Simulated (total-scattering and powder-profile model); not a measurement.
# Reading crystallite size from peak widths: Cu₂SO₄

Cu₂SO₄, orthorhombic, space group Fddd (No. 70), with a = 4.606 Å, b = 10.871 Å and c = 15.014 Å (computed by DFT). The lines were simulated for Cu Kα₁ radiation with everything equal but the crystallites: large ones, ones of 100 nm and 30 nm, and ones with a microstrain of 0.4 %. The left panel shows the shape that the simulation gives one line, without its neighbours; the right one shows the widths of all lines.

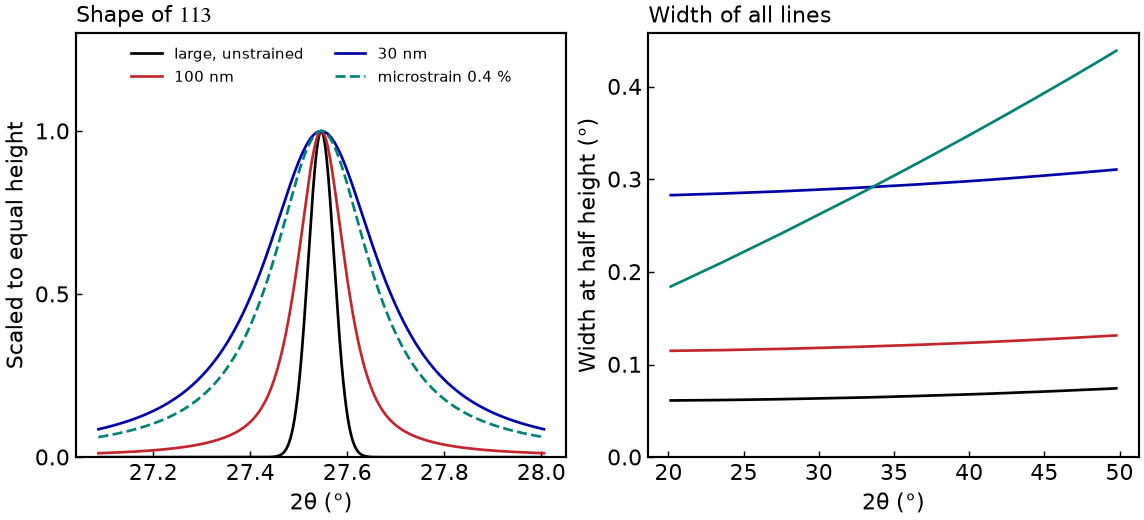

(113) at 27.5° is 0.063° wide for large, unstrained crystallites, which is the instrument's share, and 0.287° for crystallites of 30 nm. Scherrer's formula D = 0.9λ/(β cos θ), with the difference of 0.224° as β, gives 36 nm against the 30 nm put in; the two widths don't simply add, since the instrument's part is Gaussian and that of the size Lorentzian. Microstrain, a spread of the lattice constants, broadens lines by 4ε tan θ and so acts most at high angles (0.184° to 0.439° wide over this range at 0.4 %), while the size broadens them by 1/cos θ, nearly evenly at low angles. That difference tells the two apart. The run says nothing on whether this crystal structure is the stable one.
